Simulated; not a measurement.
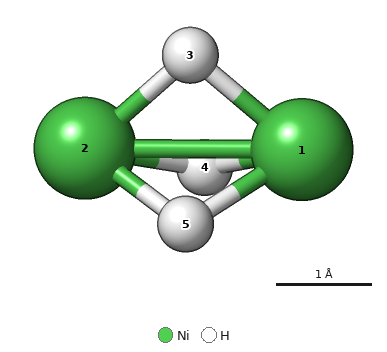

Fig. 1: The starting structure (ball-and-stick view, seen at a tilt; atoms are numbered from 1 in the order of the input). Sticks mark near contacts. Bond lengths as drawn: H–Ni 1.55 Å and Ni–Ni 2.30 Å.

Ni2H3 (charge +1): molecular dynamics

The run: molecular dynamics of Ni2H3, charge +1. Method and program: RKS PBE/6-31G*.

The geometry comes from this level: PBE0-D4/def2-TZVP. Figures and captions count atoms from 1; the log counts them from 0 in places.

The program's output
```
Functional definition: PBE
  name "PBE"
  cite "Perdew, Burke & Ernzerhof, Phys. Rev. Lett. 77, 3865 (1996) doi:10.1103/PhysRevLett.77.3865"
  parent pbe
  parameter kappa = 0.804
  parameter beta = 0.06672455060314922
  exchange = pbe_x(kappa = kappa, mu = beta*pi^2/3)
  correlation = pbe_c(beta = beta)
these checks for a lower state are left out or cut short: starts
870 factors; their error is unknown
mean field evaluation 1: about -82055.4561 eV, gradient 2.0e2 eV
mean field evaluation 2: about -80677.7864 eV, gradient 5.8e2 eV
mean field evaluation 4: about -82097.7656 eV, gradient 3.3e1 eV
mean field evaluation 8: about -82099.7872 eV, gradient 9.5e-1 eV
mean field evaluation 16: about -82099.6843 eV, gradient 8.9e-3 eV
mean field -82099.68431942 eV, -3017.1077495738 hartree, gradient 5.5e-5 eV, S^2 0.000000; 0 other end points of the search recorded, 0 dependent functions left out
the calculation of the forces begins
reference -82099.68436217 eV, -3017.1077511450 hartree; 29, 29 occupied and 49, 49 virtual orbitals, 870 factors
md step     0: t =     0.00 fs  T =   500.0 K  F+E_penalty+E_count = -82099.68431942 eV  E_kin = 0.193890 eV  conserved = -82099.49042942 eV  (31 SCF iters)
these checks for a lower state are left out or cut short: starts, cluster_reference, orbital_swaps, neighbouring_geometries, increment
870 factors; their error is unknown
mean field -82099.70782644 eV, -3017.1086134411 hartree, gradient 5.5e-6 eV, S^2 0.000000; 0 other end points of the search recorded, 0 dependent functions left out
[... from here on the field's lines of each further geometry are left out, up to the last ...]
md step     1: t =     1.00 fs  T =   560.0 K  F+E_penalty+E_count = -82099.70782644 eV  E_kin = 0.217169 eV  conserved = -82099.49065727 eV  (33 SCF iters)
md step     2: t =     2.00 fs  T =   604.2 K  F+E_penalty+E_count = -82099.72505141 eV  E_kin = 0.234291 eV  conserved = -82099.49076075 eV  (32 SCF iters)
md step     3: t =     3.00 fs  T =   625.6 K  F+E_penalty+E_count = -82099.73337310 eV  E_kin = 0.242602 eV  conserved = -82099.49077069 eV  (27 SCF iters)
md step     4: t =     4.00 fs  T =   621.9 K  F+E_penalty+E_count = -82099.73184224 eV  E_kin = 0.241148 eV  conserved = -82099.49069395 eV  (27 SCF iters)
md step     5: t =     5.00 fs  T =   594.7 K  F+E_penalty+E_count = -82099.72114693 eV  E_kin = 0.230625 eV  conserved = -82099.49052213 eV  (28 SCF iters)
md step     6: t =     6.00 fs  T =   550.5 K  F+E_penalty+E_count = -82099.70371942 eV  E_kin = 0.213462 eV  conserved = -82099.49025732 eV  (28 SCF iters)
md step     7: t =     7.00 fs  T =   499.4 K  F+E_penalty+E_count = -82099.68361335 eV  E_kin = 0.193677 eV  conserved = -82099.48993682 eV  (27 SCF iters)
md step     8: t =     8.00 fs  T =   454.4 K  F+E_penalty+E_count = -82099.66582655 eV  E_kin = 0.176191 eV  conserved = -82099.48963539 eV  (28 SCF iters)
md step     9: t =     9.00 fs  T =   427.2 K  F+E_penalty+E_count = -82099.65509015 eV  E_kin = 0.165652 eV  conserved = -82099.48943817 eV  (28 SCF iters)
md step    10: t =    10.00 fs  T =   425.7 K  F+E_penalty+E_count = -82099.65449514 eV  E_kin = 0.165081 eV  conserved = -82099.48941398 eV  (28 SCF iters)
md step    11: t =    11.00 fs  T =   450.8 K  F+E_penalty+E_count = -82099.66440857 eV  E_kin = 0.174819 eV  conserved = -82099.48958927 eV  (28 SCF iters)
md step    12: t =    12.00 fs  T =   495.5 K  F+E_penalty+E_count = -82099.68208365 eV  E_kin = 0.192154 eV  conserved = -82099.48993012 eV  (28 SCF iters)
md step    13: t =    13.00 fs  T =   546.4 K  F+E_penalty+E_count = -82099.70224020 eV  E_kin = 0.211902 eV  conserved = -82099.49033828 eV  (28 SCF iters)
md step    14: t =    14.00 fs  T =   588.0 K  F+E_penalty+E_count = -82099.71867667 eV  E_kin = 0.228015 eV  conserved = -82099.49066211 eV  (27 SCF iters)
the calculation of the forces begins
reference -82099.72666444 eV, -3017.1093057246 hartree; 29, 29 occupied and 49, 49 virtual orbitals, 870 factors
these checks for a lower state are left out or cut short: starts
870 factors; their error is unknown
mean field -82099.72661989 eV, -3017.1093040875 hartree, gradient 5.5e-5 eV, S^2 0.000000; 0 other end points of the search recorded, 0 dependent functions left out
the calculation of the forces begins
reference -82099.72666444 eV, -3017.1093057246 hartree; 29, 29 occupied and 49, 49 virtual orbitals, 870 factors
md step    15: t =    15.00 fs  T =   608.2 K  F+E_penalty+E_count = -82099.72661989 eV  E_kin = 0.235863 eV  conserved = -82099.49075723 eV  (13 SCF iters)
```

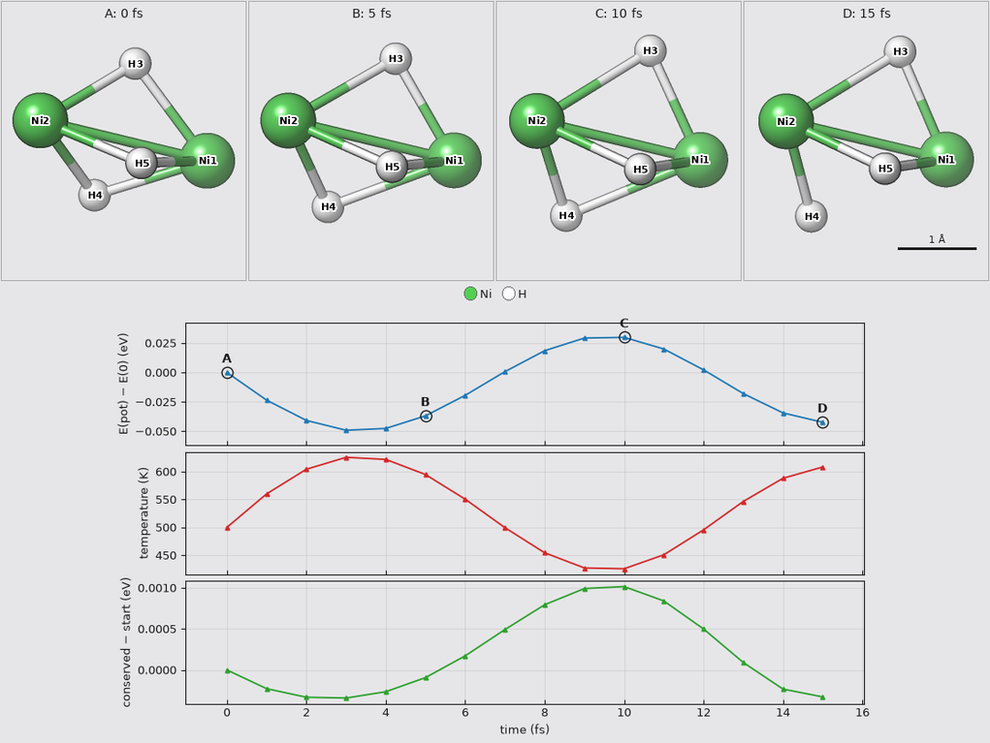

Fig. 2: Frames of the molecular dynamics (ball-and-stick, seen at a tilt) above the curves, on which the letters mark them. The trajectory kept here has 16 frames over 15 fs. The temperature starts at 500 K, ranges from 426 to 626 K and averages 500 K over the second half. The potential energy ends 0.042 eV below its first value. The conserved quantity stays within 0.0014 eV. After an unweighted best fit of the last frame on the first, the root-mean-square displacement is 0.24 Å.

```
Total energy: -82099.72666444 eV, -3017.1093057246 hartree
Atom 0 at    -1.014108    -0.174224     0.390980 Å, force     0.675140     0.128017    -0.092974 eV/Å
Atom 1 at     1.013307     0.179259    -0.387734 Å, force    -0.663734     0.378461    -0.165904 eV/Å
Atom 2 at    -0.519515     1.138259    -0.154373 Å, force     0.298078    -0.285282     0.049458 eV/Å
Atom 3 at     0.760531    -0.683627     0.748745 Å, force    -0.362749    -0.140343     0.315937 eV/Å
Atom 4 at    -0.196872    -0.743486    -0.787860 Å, force     0.053264    -0.080853    -0.106517 eV/Å
Dipole moment:    -0.012368     0.027209     0.008197 e Å
Checks for a lower state left out: starts
```

Trajectory as extended XYZ (Å, eV, eV/Å), 16 frames, from step=0 to step=15
```
5
Properties=species:S:1:pos:R:3:forces:R:3 step=0 time_fs=0.0 energy=-82099.68432 temperature=500.0
Ni   -1.0579   -0.1874    0.4094    1.4025   0.2486  -0.5432
Ni    1.0579    0.1875   -0.4095   -1.4026  -0.2484   0.5430
H    -0.2014    1.0232   -0.0518   -0.1243   0.6321  -0.0319
H     0.4088   -0.4081    0.8696    0.2528  -0.2521   0.5370
H    -0.2074   -0.6151   -0.8178   -0.1284  -0.3802  -0.5049
5
Properties=species:S:1:pos:R:3:forces:R:3 step=1 time_fs=1.0 energy=-82099.70783 temperature=560.0
Ni   -1.0569   -0.1866    0.4087    1.5158   0.1292  -0.4506
Ni    1.0569    0.1873   -0.4087   -1.5456  -0.2004   0.5568
H    -0.2399    1.0244   -0.0518    0.0310   0.5994  -0.1060
H     0.4478   -0.4308    0.8675    0.0672  -0.2219   0.4147
H    -0.2128   -0.6297   -0.8205   -0.0685  -0.3062  -0.4150
5
Properties=species:S:1:pos:R:3:forces:R:3 step=2 time_fs=2.0 energy=-82099.72505 temperature=604.2
Ni   -1.0556   -0.1857    0.4080    1.6128   0.0191  -0.4005
Ni    1.0558    0.1870   -0.4079   -1.6908  -0.1886   0.5831
H    -0.2782    1.0313   -0.0528    0.1637   0.5403  -0.1627
H     0.4874   -0.4555    0.8693   -0.0782  -0.1669   0.2679
H    -0.2188   -0.6472   -0.8273   -0.0075  -0.2039  -0.2878
5
Properties=species:S:1:pos:R:3:forces:R:3 step=3 time_fs=3.0 energy=-82099.73337 temperature=625.6
Ni   -1.0541   -0.1848    0.4072    1.6909  -0.0640  -0.3913
Ni    1.0543    0.1867   -0.4069   -1.8177  -0.2089   0.6185
H    -0.3148    1.0435   -0.0554    0.2617   0.4485  -0.1949
H     0.5262   -0.4818    0.8737   -0.1833  -0.0909   0.1065
H    -0.2249   -0.6666   -0.8368    0.0484  -0.0847  -0.1387
5
Properties=species:S:1:pos:R:3:forces:R:3 step=4 time_fs=4.0 energy=-82099.73184 temperature=621.9
Ni   -1.0523   -0.1840    0.4063    1.7499  -0.1077  -0.4159
Ni    1.0525    0.1864   -0.4059   -1.9123  -0.2515   0.6564
H    -0.3490    1.0599   -0.0598    0.3221   0.3208  -0.1995
H     0.5633   -0.5090    0.8791   -0.2553  -0.0006  -0.0567
H    -0.2306   -0.6868   -0.8477    0.0956   0.0391   0.0157
5
Properties=species:S:1:pos:R:3:forces:R:3 step=5 time_fs=5.0 energy=-82099.72115 temperature=594.7
Ni   -1.0502   -0.1831    0.4054    1.7883  -0.1089  -0.4634
Ni    1.0504    0.1860   -0.4048   -1.9674  -0.3045   0.6892
H    -0.3801    1.0793   -0.0661    0.3497   0.1619  -0.1788
H     0.5979   -0.5362    0.8839   -0.3031   0.0949  -0.2079
H    -0.2353   -0.7067   -0.8583    0.1326   0.1567   0.1609
5
Properties=species:S:1:pos:R:3:forces:R:3 step=6 time_fs=6.0 energy=-82099.70372 temperature=550.5
Ni   -1.0478   -0.1823    0.4044    1.8030  -0.0735  -0.5214
Ni    1.0480    0.1856   -0.4035   -1.9817  -0.3562   0.7094
H    -0.4078    1.1003   -0.0742    0.3536  -0.0154  -0.1388
H     0.6296   -0.5625    0.8868   -0.3343   0.1860  -0.3345
H    -0.2387   -0.7251   -0.8675    0.1593   0.2591   0.2853
5
Properties=species:S:1:pos:R:3:forces:R:3 step=7 time_fs=7.0 energy=-82099.68361 temperature=499.4
Ni   -1.0451   -0.1815    0.4033    1.7912  -0.0136  -0.5779
Ni    1.0453    0.1851   -0.4021   -1.9575  -0.3966   0.7114
H    -0.4321    1.1212   -0.0836    0.3438  -0.1935  -0.0876
H     0.6582   -0.5871    0.8864   -0.3540   0.2637  -0.4270
H    -0.2407   -0.7410   -0.8739    0.1766   0.3400   0.3810
5
Properties=species:S:1:pos:R:3:forces:R:3 step=8 time_fs=8.0 energy=-82099.66583 temperature=454.4
Ni   -1.0421   -0.1807    0.4021    1.7513   0.0570  -0.6221
Ni    1.0423    0.1846   -0.4006   -1.8989  -0.4175   0.6911
H    -0.4532    1.1402   -0.0938    0.3279  -0.3549  -0.0332
H     0.6833   -0.6091    0.8820   -0.3655   0.3204  -0.4792
H    -0.2409   -0.7536   -0.8767    0.1852   0.3950   0.4434
5
Properties=species:S:1:pos:R:3:forces:R:3 step=9 time_fs=9.0 energy=-82099.65509 temperature=427.2
Ni   -1.0388   -0.1798    0.4008    1.6829   0.1263  -0.6458
Ni    1.0389    0.1839   -0.3990   -1.8094  -0.4123   0.6454
H    -0.4711    1.1558   -0.1043    0.3112  -0.4853   0.0177
H     0.7049   -0.6280    0.8730   -0.3709   0.3502  -0.4872
H    -0.2394   -0.7624   -0.8752    0.1862   0.4210   0.4698
5
Properties=species:S:1:pos:R:3:forces:R:3 step=10 time_fs=10.0 energy=-82099.65449 temperature=425.7
Ni   -1.0353   -0.1790    0.3994    1.5863   0.1854  -0.6422
Ni    1.0352    0.1833   -0.3973   -1.6914  -0.3747   0.5721
H    -0.4860    1.1668   -0.1147    0.2966  -0.5749   0.0599
H     0.7230   -0.6436    0.8593   -0.3719   0.3481  -0.4488
H    -0.2361   -0.7672   -0.8692    0.1804   0.4160   0.4590
5
Properties=species:S:1:pos:R:3:forces:R:3 step=11 time_fs=11.0 energy=-82099.66441 temperature=450.8
Ni   -1.0315   -0.1781    0.3979    1.4618   0.2276  -0.6061
Ni    1.0313    0.1825   -0.3955   -1.5454  -0.2993   0.4694
H    -0.4981    1.1723   -0.1245    0.2856  -0.6176   0.0899
H     0.7376   -0.6558    0.8413   -0.3701   0.3108  -0.3637
H    -0.2310   -0.7681   -0.8589    0.1682   0.3785   0.4105
5
Properties=species:S:1:pos:R:3:forces:R:3 step=12 time_fs=12.0 energy=-82099.68208 temperature=495.5
Ni   -1.0274   -0.1772    0.3963    1.3088   0.2478  -0.5338
Ni    1.0271    0.1817   -0.3936   -1.3704  -0.1826   0.3372
H    -0.5075    1.1719   -0.1334    0.2791  -0.6101   0.1052
H     0.7486   -0.6651    0.8199   -0.3671   0.2369  -0.2338
H    -0.2244   -0.7653   -0.8446    0.1496   0.3078   0.3252
5
Properties=species:S:1:pos:R:3:forces:R:3 step=13 time_fs=13.0 energy=-82099.70224 temperature=546.4
Ni   -1.0232   -0.1762    0.3946    1.1263   0.2411  -0.4229
Ni    1.0227    0.1809   -0.3917   -1.1648  -0.0243   0.1793
H    -0.5142    1.1656   -0.1413    0.2782  -0.5510   0.1039
H     0.7560   -0.6721    0.7962   -0.3644   0.1294  -0.0662
H    -0.2163   -0.7596   -0.8272    0.1247   0.2048   0.2059
5
Properties=species:S:1:pos:R:3:forces:R:3 step=14 time_fs=14.0 energy=-82099.71868 temperature=588.0
Ni   -1.0187   -0.1753    0.3928    0.9144   0.2025  -0.2742
Ni    1.0181    0.1801   -0.3897   -0.9283   0.1683   0.0056
H    -0.5182    1.1540   -0.1483    0.2842  -0.4412   0.0852
H     0.7600   -0.6778    0.7719   -0.3630  -0.0023   0.1249
H    -0.2070   -0.7519   -0.8078    0.0927   0.0727   0.0585
5
Properties=species:S:1:pos:R:3:forces:R:3 step=15 time_fs=15.0 energy=-82099.72662 temperature=608.2
Ni   -1.0141   -0.1742    0.3910    0.6751   0.1280  -0.0930
Ni    1.0133    0.1793   -0.3877   -0.6637   0.3785  -0.1659
H    -0.5195    1.1383   -0.1544    0.2981  -0.2853   0.0495
H     0.7605   -0.6836    0.7487   -0.3627  -0.1403   0.3159
H    -0.1969   -0.7435   -0.7879    0.0533  -0.0809  -0.1065
```

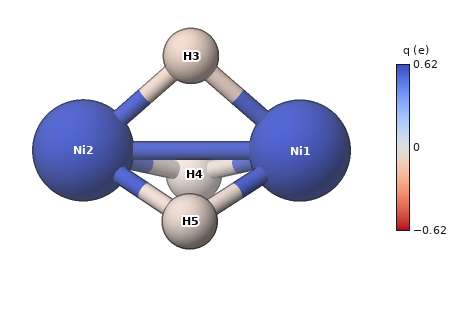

Fig. 3: Mulliken charges, as the colour of each atom (ball-and-stick view, seen at a tilt; atoms are numbered from 1 in the order of the input). By element: Ni +0.59 and H −0.07 to −0.05 e.

This output came from the following input.

Input
```yaml
crystal:
  periodic: [false, false, false]
  atoms:
    - {symbol: Ni, position_ang: [-1.057919, -0.187438, 0.409396]}
    - {symbol: Ni, position_ang: [1.057875, 0.187513, -0.409474]}
    - {symbol: H, position_ang: [-0.201396, 1.023220, -0.051801]}
    - {symbol: H, position_ang: [0.408842, -0.408145, 0.869633]}
    - {symbol: H, position_ang: [-0.207402, -0.615148, -0.817754]}
basis:
  gaussian: {orbitals: "6-31G*"}
total_charge: 1
hamiltonian: {xc: {name: PBE}}
md: {timestep: 1 fs, n_steps: 15, ensemble: nve, temperature: 500, initial_velocities: maxwell_boltzmann, seed: 837}
scf: {omitted_lower_state_checks: [starts]}
```

Launched with:
```bash
dft run in.yaml --threads 4 --pin off --events-out ev --progress --plain --max-ram 3916MiB
```

Key numbers

```csv
quantity,value
outcome,finished
mean temperature over the second half,500 K
trajectory,"15 steps, 15 fs"
ensemble,nve
temperature in the input,500 K
time step,1 fs
potential energy (last step),−82099.7267 eV
SCF solution under orbital rotations (last step),stable
largest force (length of the vector) (last step),0.782 eV/Å
hardware,"4 threads of Arm Neoverse V2, 95 GiB of memory available, shared host"
wall time,12 s (CPU time 42 s)
peak memory,0.29 GiB
```

Remarks

So short a trajectory is not equilibrated.
